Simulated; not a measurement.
# Charge states of Li_i in LiCl

A Li interstitial, placed in a void with 8 neighbours (Li_i) in LiCl (Fm3̄m), in a supercell of 54 atoms, by PBEsol. Zero on the horizontal axis is the valence edge.

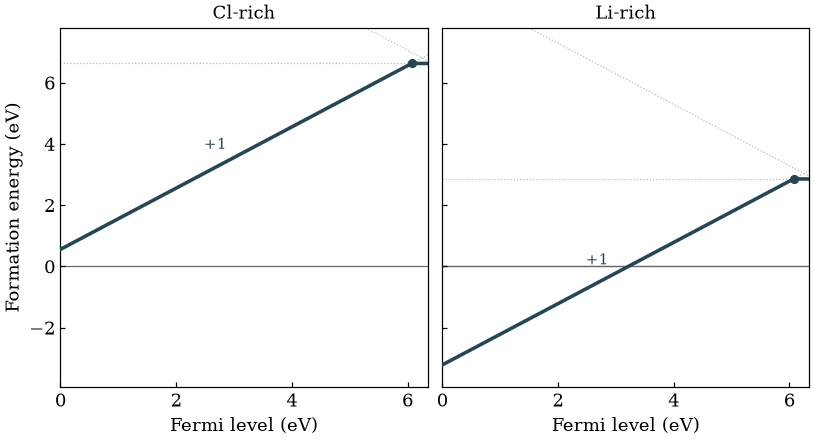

From the valence edge to the conduction edge the lowest charge state goes +1 → 0. The transition level is ε(+1/0) = 6.07 eV above the valence edge. ε(0/−1) lies less than 0.2 eV outside the gap, too little to rule it out inside. Going from Cl-rich to Li-rich conditions lowers all formation energies by 3.77 eV and leaves the transition levels where they are. Dotted lines continue the other charge states. Under Li-rich conditions the energy falls below zero for some positions of the Fermi level, where the crystal would take up the defect by itself. Compounds other than the host aren't considered in these limits. Charge states from +1 to −1 were run. Only this site was run; in some charge states another one may be lower. Charged states carry corrections for the periodic images and the potential's zero, of up to 0.28 eV. The gap of 6.35 eV is that of PBEsol, which is as a rule too small; with a hybrid functional levels can move by an eV or more too.

Values given without a source come from calculations.

Measured cost of this study's runs, whether or not they are used above, all on 4 threads of Arm Neoverse V1, shared host:

| run | level | formula | atoms | charge | k-mesh | cutoff | runs | wall time |
| --- | --- | --- | --- | --- | --- | --- | --- | --- |
| relaxation of atoms | PBEsol | Li28Cl27 | 55 | -1 | 1×1×1 | 420 eV | 1 | 82 s |
| relaxation of atoms | PBEsol, spin-polarised | Li28Cl27 | 55 | 0 | 1×1×1 | 420 eV | 1 | 2.7 min |
| relaxation of atoms | PBEsol | Li28Cl27 | 55 | +1 | 1×1×1 | 420 eV | 1 | 31 s |
| relaxation of atoms | PBEsol, spin-polarised | Li28Cl27 | 55 | -1 | 1×1×1 | 420 eV | 1 | 3 min |
| SCF and bands | PBEsol | LiCl | 2 | 0 | 3×3×3 | 420 eV | 1 | 0.76 s |
| SCF, from a saved state | PBEsol | Li28Cl27 | 55 | -1 | 2×2×2 | 420 eV | 1 | 51 s |
| SCF, from a saved state | PBEsol, spin-polarised | Li28Cl27 | 55 | 0 | 2×2×2 | 420 eV | 3 | 1.8 to 1.9 min each |
| SCF and fields at the nuclei, from a saved state | PBEsol, spin-polarised | Li28Cl27 | 55 | 0 | 2×2×2 | 420 eV | 1 | 2 min |
| SCF, from a saved state | PBEsol | Li28Cl27 | 55 | +1 | 2×2×2 | 420 eV | 1 | 66 s |
| SCF and fields at the nuclei, from a saved state | PBEsol, spin-polarised | Li28Cl27 | 55 | -1 | 2×2×2 | 420 eV | 1 | 2.1 min |
| SCF and bands | PBEsol | LiCl | 2 | 0 | 6×6×6 | 420 eV | 1 | 0.84 s |
| place-levels (post-processing) | PBEsol | Li28Cl27 | 55 | 0 | – | – | 1 | 0.47 s |

Each time is that of one step. Some steps read the files of earlier runs, which need not all be listed here.
